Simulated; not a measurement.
# Neighbours in Mg, shell by shell

Mg, hexagonal, space group P6₃/mmc (No. 194), a = 3.171 Å and c = 5.166 Å. The picture shows the structure after relaxing cell and atoms with PBEsol.

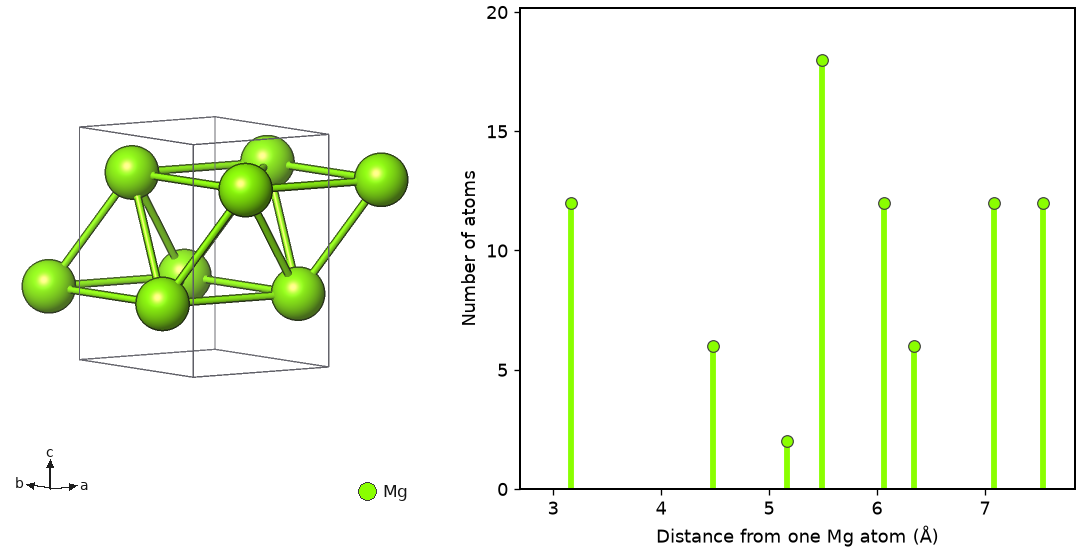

Counting outward from one Mg, the atoms come in shells: 12 Mg at 3.17 Å, 6 Mg at 4.48 Å, 2 Mg at 5.17 Å and 18 Mg at 5.49 Å. These are the distances at which a pair distribution function of the crystal peaks.

| distance (Å) | element | atoms |
| --- | --- | --- |
| 3.169 | Mg | 12 |
| 4.481 | Mg | 6 |
| 5.166 | Mg | 2 |
| 5.490 | Mg | 18 |
| 6.062 | Mg | 12 |
| 6.342 | Mg | 6 |
| 7.088 | Mg | 12 |
| 7.540 | Mg | 12 |

Measured cost: 7.4 s on 2 threads of Arm Neoverse V2, shared host (cell relaxation, PBEsol, Mg, 2 atoms, k-mesh 14×14×8, cutoff 420 eV).
